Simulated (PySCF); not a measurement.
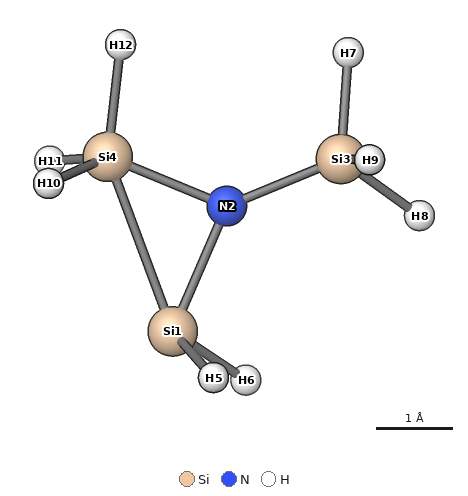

Figure 1. The input geometry (ball-and-stick view, seen at a tilt; atoms are numbered from 1 in the order of the input). Bond lengths as drawn: H–Si 1.47 to 1.52 Å, N–Si 1.68 to 1.82 Å and Si–Si 2.49 Å.

# Si₃NH₈ (charge −1): energy and gradient calculation

The run: energy and gradient calculation of Si₃NH₈, charge −1. Method and program: B3LYP/6-31G*, RKS (PySCF 2.14.0).

The geometry comes from this level: GFN2-xTB. Figures and captions count atoms from 1; the log counts them from 0 in places.

## The input (job.py)
```python
import pyscf.grad
from pyscf import gto, dft

molecule = gto.M(
    atom='''
Si    -1.204890     0.999530    -1.007900
N     -0.193780    -0.120090     0.006610
Si     0.052910    -0.338900     1.655000
Si     0.805640    -0.424280    -1.360290
H     -0.944510     2.320940    -0.325390
H     -2.556740     0.740580    -0.401340
H      0.729600    -1.629600     1.917450
H     -1.241120    -0.361460     2.362710
H      0.889790     0.690100     2.332520
H      1.575390     0.704100    -1.919510
H      0.157330    -1.260380    -2.382350
H      1.930390    -1.320540    -0.877500
''',
    charge=-1,
    cart=True,
    basis='6-31g*',
    max_memory=1860,
    verbose=4,
)

mf = dft.RKS(molecule, xc='b3lyp')
mf.conv_tol = 1e-10
mf.grids.level = 5
mf.kernel()
if not mf.converged:
    mf = mf.newton().run(mf.mo_coeff, mf.mo_occ)

energy = mf.e_tot
print('E = %.10f Eh' % energy)
grad = mf.Gradients().kernel()
mf.analyze()
```

Launch command:
```bash
OMP_NUM_THREADS=1 python job.py
```

## What the program printed
```
PySCF version 2.14.0

[INPUT] num. atoms = 12
[INPUT] num. electrons = 58
[INPUT] charge = -1
[INPUT] spin (= nelec alpha-beta = 2S) = 0
[INPUT] symmetry False subgroup None
[INPUT] Mole.unit = angstrom
[INPUT] Cartesian GTO integrals (6d 10f)
[INPUT] Symbol           X                Y                Z      unit          X                Y                Z       unit  Magmom
[INPUT]  1 Si    -1.204890000000   0.999530000000  -1.007900000000 AA   -2.276912110227   1.888837953287  -1.904654960949 Bohr   0.0
[INPUT]  2 N     -0.193780000000  -0.120090000000   0.006610000000 AA   -0.366191128418  -0.226937210299   0.012491089683 Bohr   0.0
[INPUT]  3 Si     0.052910000000  -0.338900000000   1.655000000000 AA    0.099985409251  -0.640428183615   3.127496736155 Bohr   0.0
[INPUT]  4 Si     0.805640000000  -0.424280000000  -1.360290000000 AA    1.522438954995  -0.801773000130  -2.570575549985 Bohr   0.0
[INPUT]  5 H     -0.944510000000   2.320940000000  -0.325390000000 AA   -1.784865221913   4.385940951548  -0.614897983672 Bohr   0.0
[INPUT]  6 H     -2.556740000000   0.740580000000  -0.401340000000 AA   -4.831538371720   1.399493373330  -0.758422682833 Bohr   0.0
[INPUT]  7 H      0.729600000000  -1.629600000000   1.917450000000 AA    1.378744180483  -3.079497692591   3.623455357547 Bohr   0.0
[INPUT]  8 H     -1.241120000000  -0.361460000000   2.362710000000 AA   -2.345376887720  -0.683060404985   4.464874811771 Bohr   0.0
[INPUT]  9 H      0.889790000000   0.690100000000   2.332520000000 AA    1.681459408377   1.304099998562   4.407823980070 Bohr   0.0
[INPUT] 10 H      1.575390000000   0.704100000000  -1.919510000000 AA    2.977055639379   1.330556164306  -3.627348193364 Bohr   0.0
[INPUT] 11 H      0.157330000000  -1.260380000000  -2.382350000000 AA    0.297310611178  -2.381773012879  -4.501989032858 Bohr   0.0
[INPUT] 12 H      1.930390000000  -1.320540000000  -0.877500000000 AA    3.647908413599  -2.495458936533  -1.658234674306 Bohr   0.0

nuclear repulsion = 284.493867323321
number of shells = 46
number of NR pGTOs = 216
number of NR cGTOs = 88
basis = 6-31g*
ecp = {}

******** <class 'pyscf.dft.rks.RKS'> ********
method = RKS
initial guess = minao
damping factor = 0
level_shift factor = 0
DIIS = <class 'pyscf.scf.diis.CDIIS'>
diis_start_cycle = 1
diis_space = 8
diis_damp = 0
SCF conv_tol = 1e-10
SCF conv_tol_grad = None
SCF max_cycles = 50
direct_scf = True
direct_scf_tol = 1e-13
XC library pyscf.dft.libxc version 7.0.0
    S. Lehtola, C. Steigemann, M. J.T. Oliveira, and M. A.L. Marques.,  SoftwareX 7, 1–5 (2018)
XC functionals = b3lyp
    P. J. Stephens, F. J. Devlin, C. F. Chabalowski, and M. J. Frisch.,  J. Phys. Chem. 98, 11623 (1994)
radial grids:
    Treutler-Ahlrichs [JCP 102, 346 (1995); DOI:10.1063/1.469408] (M4) radial grids

becke partition: Becke, JCP 88, 2547 (1988); DOI:10.1063/1.454033
pruning grids: <function nwchem_prune>
grids dens level: 5
symmetrized grids: False
atomic radii adjust function: <function treutler_atomic_radii_adjust>
small_rho_cutoff = 0
Set gradient conv threshold to 1e-05
Initial guess from minao.
tot grids = 361096
init E= -928.085079921905
  HOMO = -0.211054932250352  LUMO = -0.0575154030731766  gap/eV = 4.17802
cycle= 1 E= -927.989582463395  delta_E= 0.0955  |g|= 0.602  |ddm|= 3.18
  HOMO = 0.059046803206555  LUMO = 0.199127025083659  gap/eV = 3.81178
cycle= 2 E= -927.746277985729  delta_E= 0.243  |g|= 1.15  |ddm|= 2.22
  HOMO = 0.00517057825298162  LUMO = 0.164762288765166  gap/eV = 4.34271
cycle= 3 E= -928.07690384282  delta_E= -0.331  |g|= 0.0656  |ddm|= 1.62
  HOMO = -0.00769847487576136  LUMO = 0.162451357516154  gap/eV = 4.63001
cycle= 4 E= -928.077953796344  delta_E= -0.00105  |g|= 0.0238  |ddm|= 0.141
  HOMO = -0.00302188486479871  LUMO = 0.163086906349472  gap/eV = 4.52005
cycle= 5 E= -928.078175871164  delta_E= -0.000222  |g|= 0.00426  |ddm|= 0.0604
  HOMO = -0.00328057528702486  LUMO = 0.163350952372749  gap/eV = 4.53427
cycle= 6 E= -928.07818230495  delta_E= -6.43e-06  |g|= 0.000588  |ddm|= 0.00817
  HOMO = -0.00325703093860463  LUMO = 0.163348382020434  gap/eV = 4.53356
cycle= 7 E= -928.07818242627  delta_E= -1.21e-07  |g|= 0.000112  |ddm|= 0.00137
  HOMO = -0.00325177752133188  LUMO = 0.16335056820556  gap/eV = 4.53348
cycle= 8 E= -928.078182430811  delta_E= -4.54e-09  |g|= 3.09e-05  |ddm|= 0.000301
  HOMO = -0.00324875482753306  LUMO = 0.163351508656244  gap/eV = 4.53342
cycle= 9 E= -928.078182431146  delta_E= -3.35e-10  |g|= 7.33e-06  |ddm|= 6.63e-05
  HOMO = -0.00324947772776429  LUMO = 0.16335133699346  gap/eV = 4.53344
cycle= 10 E= -928.078182431166  delta_E= -2e-11  |g|= 2.03e-06  |ddm|= 1.74e-05
  HOMO = -0.00324913951534045  LUMO = 0.163351505484497  gap/eV = 4.53343
```

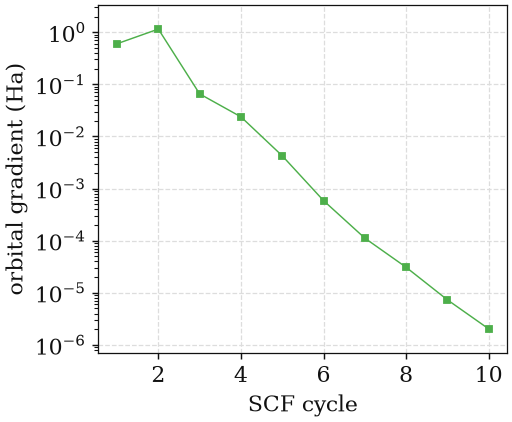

Figure 2. Convergence of the self-consistent field: orbital gradient against the SCF cycle. The residual falls almost steadily, with no more than small rises.

```
Extra cycle  E= -928.078182431161  delta_E= 5.46e-12  |g|= 2.21e-06  |ddm|= 8.6e-06
converged SCF energy = -928.078182431161
E = -928.0781824312 Eh

******** <class 'pyscf.grad.rks.Gradients'> for <class 'pyscf.dft.rks.RKS'> ********
unit = Eh/Bohr
grid_response = False
--------------- RKS gradients ---------------
         x                y                z
0 Si     0.0212681347    -0.0158724000     0.0025529484
1 N    -0.0088866400     0.0030847589     0.0105741012
2 Si    -0.0008142184    -0.0000012504     0.0016681169
3 Si    -0.0118293939     0.0169914731    -0.0052777219
4 H     0.0006699501    -0.0089159802    -0.0038416645
5 H     0.0102434864    -0.0004782890    -0.0023435805
6 H    -0.0034912415     0.0063985259    -0.0049728121
7 H     0.0059611203     0.0000254232    -0.0063728351
8 H    -0.0025455346    -0.0038959947    -0.0046256888
9 H    -0.0050057189    -0.0047890599     0.0059736806
10 H    -0.0010787612     0.0042621261     0.0091794167
11 H    -0.0044929880     0.0031871971    -0.0025164015
----------------------------------------------
**** SCF Summaries ****
Total Energy =                        -928.078182431160599
Nuclear Repulsion Energy =             284.493867323321069
One-electron Energy =                -1860.212358085727601
Two-electron Energy =                  647.640308331245933
Two-electron Coulomb Energy =          720.672349762453223
DFT Exchange-Correlation Energy =      -73.032041431207261
HOMO-LUMO gap [eV] =                     4.533434462271570
**** MO energy ****
MO #1   energy= -65.9799842977504  occ= 2
MO #2   energy= -65.9683419606217  occ= 2
MO #3   energy= -65.9077567297001  occ= 2
MO #4   energy= -14.1209790092758  occ= 2
MO #5   energy= -5.12941367972265  occ= 2
MO #6   energy= -5.11497425417651  occ= 2
MO #7   energy= -5.05778133534201  occ= 2
MO #8   energy= -3.48812132203621  occ= 2
MO #9   energy= -3.48787295371693  occ= 2
MO #10  energy= -3.48755726542474  occ= 2
MO #11  energy= -3.47458129145571  occ= 2
MO #12  energy= -3.47316957913761  occ= 2
MO #13  energy= -3.4730415326425   occ= 2
MO #14  energy= -3.41849812471829  occ= 2
MO #15  energy= -3.4159349154823   occ= 2
MO #16  energy= -3.41283331463393  occ= 2
MO #17  energy= -0.649898428115231 occ= 2
MO #18  energy= -0.402141963805053 occ= 2
MO #19  energy= -0.343075110939246 occ= 2
MO #20  energy= -0.306324567380182 occ= 2
MO #21  energy= -0.231172877828184 occ= 2
MO #22  energy= -0.217702526993957 occ= 2
MO #23  energy= -0.208951206403587 occ= 2
MO #24  energy= -0.188329905003259 occ= 2
MO #25  energy= -0.165935308839782 occ= 2
MO #26  energy= -0.139402813709433 occ= 2
MO #27  energy= -0.126727912051083 occ= 2
MO #28  energy= -0.0762453132372034 occ= 2
MO #29  energy= -0.00324913951534045 occ= 2
MO #30  energy= 0.163351505484497  occ= 0
MO #31  energy= 0.209722291793284  occ= 0
MO #32  energy= 0.215073433814162  occ= 0
MO #33  energy= 0.22046166944877   occ= 0
MO #34  energy= 0.234446896115443  occ= 0
MO #35  energy= 0.251542106534104  occ= 0
MO #36  energy= 0.263055373936268  occ= 0
MO #37  energy= 0.278681391602811  occ= 0
MO #38  energy= 0.292723322083712  occ= 0
MO #39  energy= 0.317153186757272  occ= 0
MO #40  energy= 0.346020098956322  occ= 0
MO #41  energy= 0.370916314350336  occ= 0
MO #42  energy= 0.377161741357586  occ= 0
MO #43  energy= 0.386298754323121  occ= 0
MO #44  energy= 0.390437111139378  occ= 0
MO #45  energy= 0.402742890068612  occ= 0
MO #46  energy= 0.43182032959442   occ= 0
MO #47  energy= 0.446952402304185  occ= 0
MO #48  energy= 0.466955364461767  occ= 0
MO #49  energy= 0.502681527411443  occ= 0
MO #50  energy= 0.510233944003676  occ= 0
MO #51  energy= 0.53190865722794   occ= 0
MO #52  energy= 0.635644991033594  occ= 0
MO #53  energy= 0.715958117554532  occ= 0
MO #54  energy= 0.73475423808065   occ= 0
MO #55  energy= 0.766372722672809  occ= 0
MO #56  energy= 0.780722057106511  occ= 0
MO #57  energy= 0.799264884687859  occ= 0
MO #58  energy= 0.835308126251431  occ= 0
MO #59  energy= 0.836939404155559  occ= 0
MO #60  energy= 0.841659791343571  occ= 0
MO #61  energy= 0.857815440235552  occ= 0
MO #62  energy= 0.870660021206247  occ= 0
MO #63  energy= 0.879833875117447  occ= 0
MO #64  energy= 0.993659891106084  occ= 0
MO #65  energy= 1.01161942075983   occ= 0
MO #66  energy= 1.03242652332744   occ= 0
MO #67  energy= 1.06698775677489   occ= 0
MO #68  energy= 1.16023123377305   occ= 0
MO #69  energy= 1.24256457211449   occ= 0
MO #70  energy= 1.2753752443618    occ= 0
MO #71  energy= 1.29487368777329   occ= 0
MO #72  energy= 1.3102039153868    occ= 0
MO #73  energy= 1.31566709346404   occ= 0
MO #74  energy= 1.34606987690142   occ= 0
MO #75  energy= 1.35747721750128   occ= 0
MO #76  energy= 1.38165219477422   occ= 0
MO #77  energy= 1.39596995150254   occ= 0
MO #78  energy= 1.42587237291513   occ= 0
MO #79  energy= 1.54997220093654   occ= 0
MO #80  energy= 2.03966652422771   occ= 0
MO #81  energy= 2.10150475166932   occ= 0
MO #82  energy= 2.38872237594635   occ= 0
MO #83  energy= 2.52888770156938   occ= 0
MO #84  energy= 2.62894980536016   occ= 0
MO #85  energy= 3.0847833742875    occ= 0
MO #86  energy= 3.09736774494449   occ= 0
MO #87  energy= 3.18861722363381   occ= 0
MO #88  energy= 3.9022416718701    occ= 0
 ** Mulliken pop on meta-lowdin orthogonal AOs  **
 ** Mulliken pop  **
pop of  0 Si 1s           1.99999
pop of  0 Si 2s           1.99971
pop of  0 Si 3s           1.33164
pop of  0 Si 4s           0.00531
pop of  0 Si 2px          1.99987
pop of  0 Si 2py          1.99987
pop of  0 Si 2pz          1.99990
pop of  0 Si 3px          0.71640
pop of  0 Si 3py          0.68065
pop of  0 Si 3pz          1.25472
pop of  0 Si 4px          0.00483
pop of  0 Si 4py          0.00541
pop of  0 Si 4pz          0.01149
pop of  0 Si 3dxx         0.00572
pop of  0 Si 3dxy         0.00480
pop of  0 Si 3dxz         0.00627
pop of  0 Si 3dyy         0.00621
pop of  0 Si 3dyz         0.00720
pop of  0 Si 3dzz         0.00162
pop of  1  N 1s           1.99992
pop of  1  N 2s           1.38867
pop of  1  N 3s           0.00189
pop of  1  N 2px          1.51437
pop of  1  N 2py          1.58503
pop of  1  N 2pz          1.34743
pop of  1  N 3px          0.00977
pop of  1  N 3py          0.01492
pop of  1  N 3pz          0.00111
pop of  1  N 3dxx         0.00046
pop of  1  N 3dxy         0.00066
pop of  1  N 3dxz         0.00093
pop of  1  N 3dyy         0.00064
pop of  1  N 3dyz         0.00053
pop of  1  N 3dzz         0.00150
pop of  2 Si 1s           1.99999
pop of  2 Si 2s           1.99971
pop of  2 Si 3s           1.02449
pop of  2 Si 4s           0.00453
pop of  2 Si 2px          1.99990
pop of  2 Si 2py          1.99990
pop of  2 Si 2pz          1.99988
pop of  2 Si 3px          0.82121
pop of  2 Si 3py          0.81760
pop of  2 Si 3pz          0.64340
pop of  2 Si 4px          0.01026
pop of  2 Si 4py          0.01007
pop of  2 Si 4pz          0.00892
pop of  2 Si 3dxx         0.00373
pop of  2 Si 3dxy         0.00842
pop of  2 Si 3dxz         0.01490
pop of  2 Si 3dyy         0.00570
pop of  2 Si 3dyz         0.01230
pop of  2 Si 3dzz         0.00615
pop of  3 Si 1s           1.99999
pop of  3 Si 2s           1.99973
pop of  3 Si 3s           1.00740
pop of  3 Si 4s           0.00439
pop of  3 Si 2px          1.99989
pop of  3 Si 2py          1.99990
pop of  3 Si 2pz          1.99989
pop of  3 Si 3px          0.79370
pop of  3 Si 3py          0.86035
pop of  3 Si 3pz          0.70404
pop of  3 Si 4px          0.00905
pop of  3 Si 4py          0.00964
pop of  3 Si 4pz          0.00852
pop of  3 Si 3dxx         0.00446
pop of  3 Si 3dxy         0.01675
pop of  3 Si 3dxz         0.01346
pop of  3 Si 3dyy         0.00277
pop of  3 Si 3dyz         0.01362
pop of  3 Si 3dzz         0.00578
pop of  4  H 1s           1.16171
pop of  4  H 2s           0.00182
pop of  5  H 1s           1.15008
pop of  5  H 2s           0.00154
pop of  6  H 1s           1.14404
pop of  6  H 2s           0.00244
pop of  7  H 1s           1.13485
pop of  7  H 2s           0.00260
pop of  8  H 1s           1.15651
pop of  8  H 2s           0.00347
pop of  9  H 1s           1.14342
pop of  9  H 2s           0.00392
pop of  10  H 1s          1.13421
pop of  10  H 2s          0.00316
pop of  11  H 1s          1.19826
pop of  11  H 2s          0.00416
 ** Mulliken atomic charges  **
charge of    0Si =     -0.04162
charge of    1N =     -0.86784
charge of    2Si =      0.60896
charge of    3Si =      0.54669
charge of    4H =     -0.16353
charge of    5H =     -0.15162
charge of    6H =     -0.14648
charge of    7H =     -0.13744
charge of    8H =     -0.15998
charge of    9H =     -0.14734
charge of   10H =     -0.13737
charge of   11H =     -0.20242

WARN: System has nonzero charge -1; the dipole moment is origin-dependent.
Location of origin: [0. 0. 0.]

Dipole moment(X, Y, Z, Debye):  2.10327, -1.69617,  3.00084
```

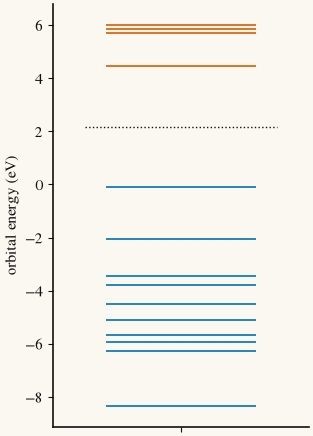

Figure 3. Orbital energies near the frontier; the dotted line parts filled from empty levels, and levels within 0.02 eV of each other stand side by side. Highest filled −0.09 eV, lowest empty 4.45 eV, 4.54 eV apart.

## Summary

- outcome: converged
- total energy: −928.078182 hartree
- basis functions: 88
- largest force: 1.371 eV/Å
- HOMO: −0.09 eV
- LUMO: 4.45 eV
- hardware: 1 thread of Arm Neoverse V2, 24 GiB of memory available, shared host
- wall time: 41 s
- peak memory: 0.87 GiB

## Notes

Also noted for this run: dipole of an ion depends on the origin.
